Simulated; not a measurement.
# Run report: BN, geometry relaxation (part 1 of 2)

System: BN (Fmm2, 2 atoms in the cell).
Method: DFT, PBE, dispersion d3bj, plane waves, PAW, no spin polarisation.

The structure derives from a Materials Project entry. Figures and captions count atoms from 1; the log counts them from 0 in places.

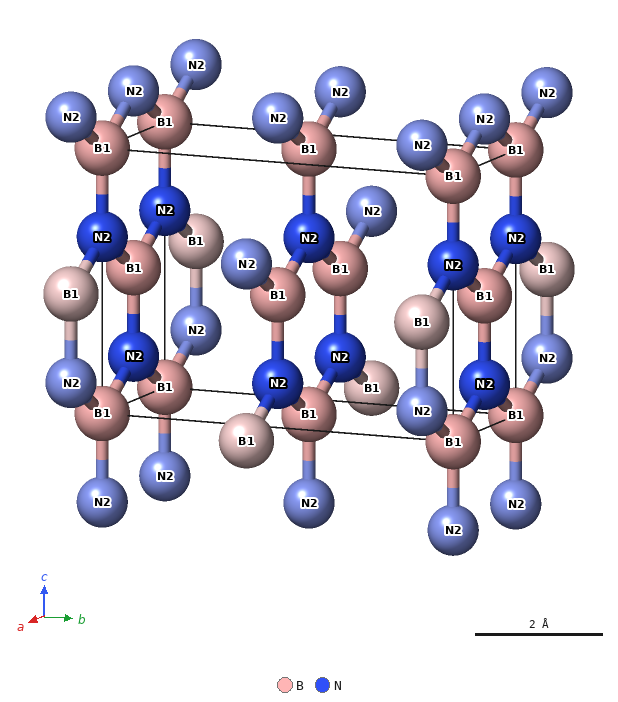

Figure 1. The starting structure (ball-and-stick view of the cell 4 times as large as that of the calculation, set on its symmetry axes, seen slightly off an axis; neighbours outside the cell are drawn fainter; atoms are numbered from 1 in the order of the input).

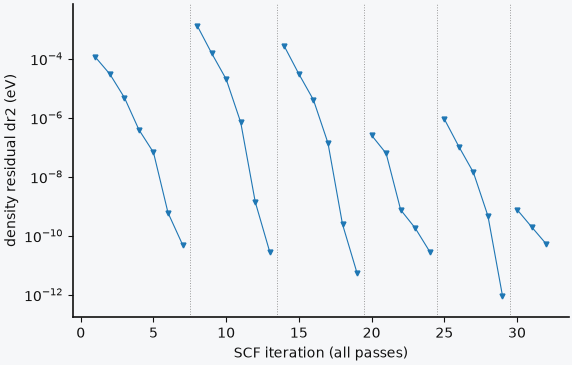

Figure 2. Convergence of the self-consistent field: density residual dr2 against the SCF iteration. The dotted lines part the SCF passes of the relaxation: geometry steps, rejected trials and re-solves on a re-selected basis. The 6 passes take 3 to 7 iterations each, 32 in all.

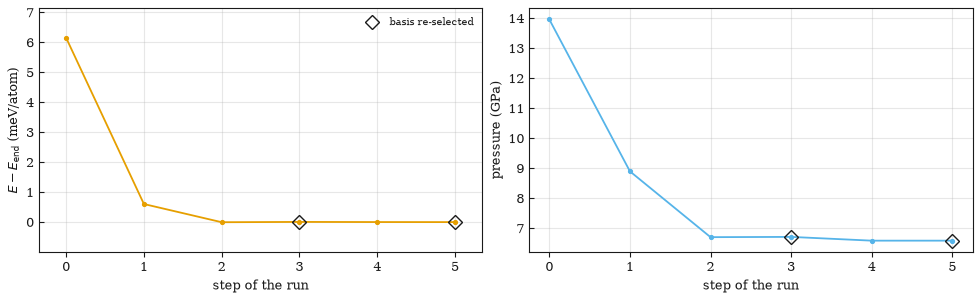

Figure 3. Progress of the relaxation, step by step (the first geometry is step 0 here and step 1 in the log).

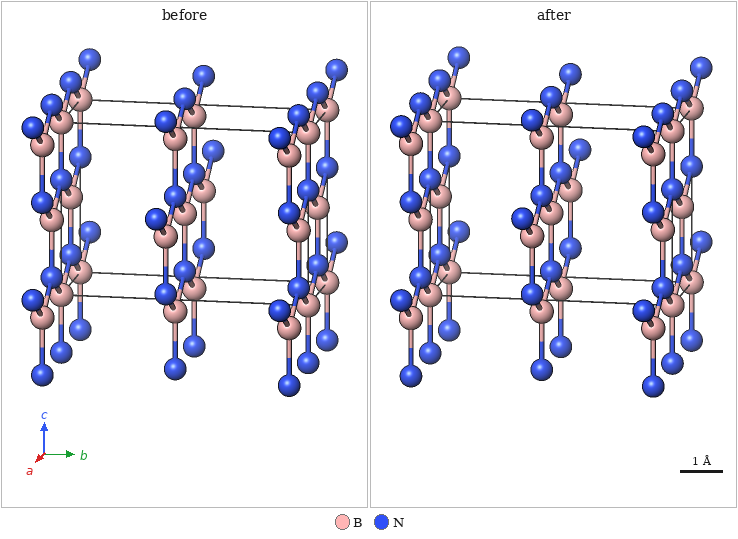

Figure 4. Before (left) and after (right) the relaxation, at one scale (ball-and-stick view of the cell 4 times as large as that of the calculation, set on its symmetry axes, repeated 2 × 1 × 1, with bonded neighbours outside it, seen slightly off an axis). Over 3 geometry steps the energy falls by 6.2 meV per atom. Largest force component: 0.0059 eV/Å at the start, 0.0038 eV/Å at the end. The pressure goes from 13.96 to 6.59 GPa. 1 further SCF at an unchanged geometry re-selected the plane-wave basis for the new cell. No atom moves by more than 0.005 Å relative to the cell. The drawn cell changes at constant volume: a 2.472 → 2.496 Å (+1.0 %), b 6.056 → 5.946 Å (−1.8 %), c 4.270 → 4.308 Å (+0.9 %). Among the contacts that change: B1–N2 1.426 → 1.439 Å. The space group stays Fmm2 (No. 42). The energy change given includes the shifts at the re-selections in mid-walk, which come without any move. A last SCF at the same geometry on a re-selected plane-wave basis shifts the energy by next to nothing (0.0 meV per atom). (Atoms are counted from 1 in the order of the input.)

These pictures come from the run below.

**Input**
```yaml
crystal:
  lattice:
    - [0.0, 3.0282060733, 2.1348843376]
    - [1.2361492118, 0.0, 2.1348843376]
    - [1.2361492118, 3.0282060733, 0.0]
  atoms:
    - { symbol: B, position: [0.0001975413, 0.0001975413, 0.9998024587] }
    - { symbol: "N", position: [0.6665024487, 0.6665024487, 0.3334975513] }
basis:
  ecutwfc: 420
kpoints:
  mp_grid: { grid: [12, 12, 12] }
hamiltonian:
  xc: pbe
  dispersion: d3bj
scf:
  occupations: { method: tetrahedron }
output:
  forces: true
  eigenvalues: true
  stress: true
relax:
  adjacent_minimum: "off"
  f_tol: 0.01
  max_steps: 30
  cell: { stress_tol: 0.1, fix: [volume] }
```

Run as:
```bash
dft run input.yaml --threads 1 --pin off --max-ram 2560MiB --backend cpu --events-out ev --progress --plain --runs-dir out
```

**The program's output**
```
Warning: relax: with tetrahedron occupations the Hellmann–Feynman forces and the energy need not agree along the walk (scf.occupations.method in the input reference, under Limitations); prefer a smearing scheme for the relaxation and re-run the relaxed geometry with tetrahedron occupations for the final energies/DOS
Warning: output.forces, output.stress, relax.cell or npt_langevin: where a Kohn–Sham band that disperses or a degenerate level is filled in part under the method tetrahedron, the forces or the stress that this run publishes need not agree with its energy (scf.occupations.method in the input reference, under Limitations); prefer a smearing scheme for the forces or the stress
Engine: dft, x86_64-unknown-linux-gnu
Pseudopotentials: kind: paw
Pseudopotential: B, paw, valence charge 3, recommended cutoff 420 eV (normal), B.paw
Pseudopotential: N, paw, valence charge 5, recommended cutoff 420 eV (normal), N.paw
Functional definition: PBE
  parameter kappa = 0.804
  parameter beta = 0.06672455060314922
  exchange = pbe_x(kappa = kappa, mu = beta*pi^2/3)
  correlation = pbe_c(beta = beta)
Crystal: 2 atoms, lattice volume = 15.983 Å³
Basis set: ecut = 420 eV, 301 PW (Γ), exchange–correlation on 50×36×48 points (8 copies of the dense FFT grid, shifted against one another)
Bands: 8, of which v1, the nominal top of the filled ones, is band 4 counted from 1 (3 counted from 0)
Symmetry: 4 space group operations
Space group: Fmm2 (ITA 42), of the structure as read, at distance tolerance 2.5e-5 Å
k-points: 280 of 1728 (time reversal used)
Non-local potential: B, projectors of the file, l = 0: 2, l = 1: 2, l = 2: 1
Non-local potential: N, projectors of the file, l = 0: 2, l = 1: 2, l = 2: 1
PAW form: soft (Blöchl's): semilocal exchange-correlation on the pseudo side does not see the compensation charge
PAW one-centre angular grid: B, 110 points (default); XC on 64 Gauss nodes
PAW one-centre angular grid: N, 110 points (default); XC on 64 Gauss nodes
Initial density: superposition of atomic densities (neutral atoms: chi_scale 0, normalization atom), corrected by the library's trained network
Initial wavefunctions: pseudopotential atomic-orbital guess
Functional: x = pbe(κ = 0.804, μ = 0.2195149727645171), c = pbe(β = 0.06672455060314922)
SCF iter   1: F=—  HF=-542.633781 eV  |F-HF|=—  |Δ(HF+E_count)|=         —  Δρ=1.83e-3  dr2=1.14e-4  ethr=1.77e-3  ⟨swp⟩=5.0  Hψ=15352  notcnv=0
preconditioner: auto → none  [insulator: Δε(μ)=3.099 eV  Ē_g=19.364 eV  n_scr=2 (ndim 8)  ℏωp=26.3 eV  f_vac=0.000  ε∞_Penn≈2.8]
SCF iter   2: F=—  HF=-542.634741 eV  |F-HF|=—  |Δ(HF+E_count)|=   9.60e-4  Δρ=9.57e-4  dr2=3.01e-5  ethr=1.43e-6  ⟨swp⟩=2.3  Hψ=6818  notcnv=0
SCF iter   3: F=—  HF=-542.634976 eV  |F-HF|=—  |Δ(HF+E_count)|=   2.35e-4  Δρ=2.21e-4  dr2=4.81e-6  ethr=3.76e-7  ⟨swp⟩=2.6  Hψ=4705  notcnv=0
SCF iter   4: F=—  HF=-542.634978 eV  |F-HF|=—  |Δ(HF+E_count)|=   2.28e-6  Δρ=5.96e-5  dr2=3.90e-7  ethr=6.02e-8  ⟨swp⟩=2.3  Hψ=4333  notcnv=0
SCF iter   5: F=—  HF=-542.634977 eV  |F-HF|=—  |Δ(HF+E_count)|=   8.56e-7  Δρ=3.02e-5  dr2=6.64e-8  ethr=4.88e-9  ⟨swp⟩=2.8  Hψ=4321  notcnv=0
SCF iter   6: F=—  HF=-542.634977 eV  |F-HF|=—  |Δ(HF+E_count)|=   4.99e-8  Δρ=2.84e-6  dr2=5.95e-10  ethr=8.30e-10  ⟨swp⟩=2.1  Hψ=4509  notcnv=0
SCF iter   7: F=-542.634977 eV  HF=-542.634977 eV  |F-HF|=1.39e-11  |Δ(HF+E_count)|=   1.16e-9  Δρ=9.36e-7  dr2=4.93e-11  ethr=1.00e-12  ⟨swp⟩=4.7  Hψ=7108  notcnv=0
SCF 1 converged in 7 iterations: F = -542.634977 eV  dr2 = 4.93e-11
  greatest PAW one-centre occupation: 0.803 electrons in one spin orbital (limit 2), on the N atom at site 1 (counted from 0), in its partial waves of l = 0
relax step   1: F+E_penalty+E_count = -542.63497736 eV  Δ(F+E_penalty+E_count) = +0.000e0 eV  max|allowed force component| = 5.851e-3 eV/Å  Δτ_max = 0.0000 Å  P = +13.962 GPa  Ω = 15.983 Å³  fix = [volume]  reactions: volume +13.962 GPa  (7 SCF iters, accepted)
Basis set: ecut = 420 eV, 299 PW (Γ), exchange–correlation on 50×36×48 points (8 copies of the dense FFT grid, shifted against one another)
Initial density: handed on by an earlier stage of this run
Initial wavefunctions: those handed on with the density
iter 1 solved again at ethr=1.79e-5 eV; its pass at ethr=3.10e-3 eV (dr2=1.43e-3 eV) is discarded
SCF iter   1: F=—  HF=-542.646464 eV  |F-HF|=—  |Δ(HF+E_count)|=         —  Δρ=3.58e-3  dr2=1.34e-3  ethr=1.79e-5  ⟨swp⟩=2.0  Hψ=21021  notcnv=0
preconditioner: auto → none  [insulator: Δε(μ)=2.903 eV  Ē_g=19.206 eV  n_scr=2 (ndim 8)  ℏωp=26.3 eV  f_vac=0.000  ε∞_Penn≈2.9]
SCF iter   2: F=—  HF=-542.646083 eV  |F-HF|=—  |Δ(HF+E_count)|=   3.81e-4  Δρ=1.40e-3  dr2=1.54e-4  ethr=1.68e-5  ⟨swp⟩=2.7  Hψ=4338  notcnv=0
SCF iter   3: F=—  HF=-542.646065 eV  |F-HF|=—  |Δ(HF+E_count)|=   1.78e-5  Δρ=5.56e-4  dr2=2.02e-5  ethr=1.92e-6  ⟨swp⟩=2.5  Hψ=4338  notcnv=0
SCF iter   4: F=—  HF=-542.646072 eV  |F-HF|=—  |Δ(HF+E_count)|=   6.94e-6  Δρ=9.58e-5  dr2=6.93e-7  ethr=2.53e-7  ⟨swp⟩=3.2  Hψ=4534  notcnv=0
SCF iter   5: F=—  HF=-542.646074 eV  |F-HF|=—  |Δ(HF+E_count)|=   1.63e-6  Δρ=4.51e-6  dr2=1.38e-9  ethr=8.67e-9  ⟨swp⟩=2.5  Hψ=4355  notcnv=0
SCF iter   6: F=-542.646074 eV  HF=-542.646074 eV  |F-HF|=4.73e-11  |Δ(HF+E_count)|=   2.62e-9  Δρ=6.83e-7  dr2=2.76e-11  ethr=1.00e-12  ⟨swp⟩=5.0  Hψ=7440  notcnv=0
SCF 2 converged in 6 iterations: F = -542.646074 eV  dr2 = 2.76e-11
  greatest PAW one-centre occupation: 0.801 electrons in one spin orbital (limit 2), on the N atom at site 1 (counted from 0), in its partial waves of l = 0
relax step   2: F+E_penalty+E_count = -542.64607374 eV  Δ(F+E_penalty+E_count) = -1.110e-2 eV  max|allowed force component| = 7.817e-3 eV/Å  Δτ_max = 0.0000 Å  P = +8.900 GPa  Ω = 15.983 Å³  energy of the carried Pulay correction = +1.507e-4 eV  fix = [volume]  reactions: volume +8.900 GPa  (6 SCF iters, accepted)
Basis set: ecut = 420 eV, 303 PW (Γ), exchange–correlation on 50×36×48 points (8 copies of the dense FFT grid, shifted against one another)
iter 1 solved again at ethr=2.64e-6 eV; its pass at ethr=3.10e-3 eV (dr2=2.11e-4 eV) is discarded
SCF iter   1: F=—  HF=-542.647365 eV  |F-HF|=—  |Δ(HF+E_count)|=         —  Δρ=1.58e-3  dr2=2.64e-4  ethr=2.64e-6  ⟨swp⟩=2.0  Hψ=20893  notcnv=0
preconditioner: auto → none  [insulator: Δε(μ)=2.848 eV  Ē_g=19.157 eV  n_scr=2 (ndim 8)  ℏωp=26.3 eV  f_vac=0.000  ε∞_Penn≈2.9]
SCF iter   2: F=—  HF=-542.647289 eV  |F-HF|=—  |Δ(HF+E_count)|=   7.58e-5  Δρ=6.20e-4  dr2=3.03e-5  ethr=2.64e-6  ⟨swp⟩=2.5  Hψ=4343  notcnv=0
SCF iter   3: F=—  HF=-542.647287 eV  |F-HF|=—  |Δ(HF+E_count)|=   2.07e-6  Δρ=2.46e-4  dr2=4.03e-6  ethr=3.79e-7  ⟨swp⟩=2.4  Hψ=4338  notcnv=0
SCF iter   4: F=—  HF=-542.647288 eV  |F-HF|=—  |Δ(HF+E_count)|=   7.09e-7  Δρ=4.30e-5  dr2=1.38e-7  ethr=5.03e-8  ⟨swp⟩=3.1  Hψ=4515  notcnv=0
SCF iter   5: F=—  HF=-542.647289 eV  |F-HF|=—  |Δ(HF+E_count)|=   8.94e-7  Δρ=1.93e-6  dr2=2.43e-10  ethr=1.72e-9  ⟨swp⟩=2.4  Hψ=4354  notcnv=0
SCF iter   6: F=-542.647289 eV  HF=-542.647289 eV  |F-HF|=9.44e-12  |Δ(HF+E_count)|=  5.57e-10  Δρ=3.10e-7  dr2=5.39e-12  ethr=1.00e-12  ⟨swp⟩=4.5  Hψ=6923  notcnv=0
SCF 3 converged in 6 iterations: F = -542.647289 eV  dr2 = 5.39e-12
  greatest PAW one-centre occupation: 0.800 electrons in one spin orbital (limit 2), on the N atom at site 1 (counted from 0), in its partial waves of l = 0
```

Timing: the run behind this (2 atoms in its input) took 13 s of wall time on one thread of Intel Xeon 6975P-C (Granite Rapids). The host was shared with other jobs. The program was a development build.
